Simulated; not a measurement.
# Be₂B: zone-centre modes as displacements

Be₂B in the cubic space group Fm3̄m. The arrows show how the atoms move in two of the vibrations at the zone centre; half a period later all arrows turn round. Modes computed with PBEsol by linear response (a plane-wave cutoff of 420 eV and 16 × 16 × 16 k-points), at the computed lattice constants.

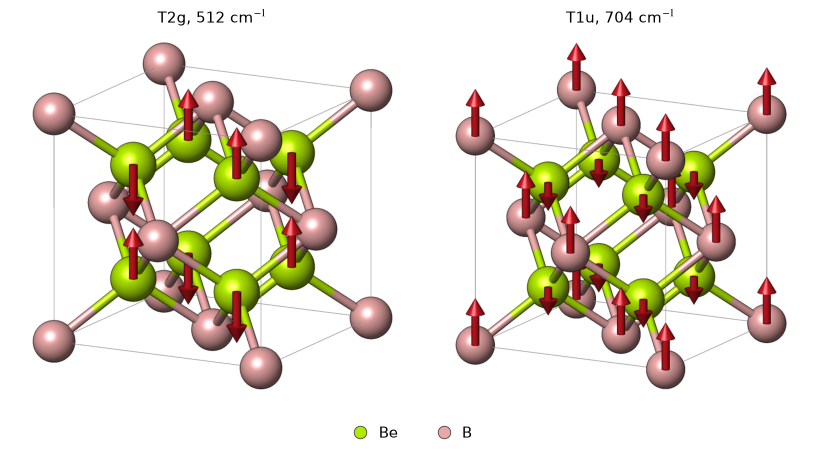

The T2g mode at 512 cm⁻¹ is threefold, so the motion can also point elsewhere; in it only Be atoms move. The T1u mode at 704 cm⁻¹ is threefold, so the motion can also point elsewhere; in it B has 63 % of the kinetic energy.

Measured cost: 7.2 s on 4 threads of Arm Neoverse N1, shared host (DFPT phonons, PBEsol, Be2B, 3 atoms, k-mesh 16×16×16, cutoff 420 eV).
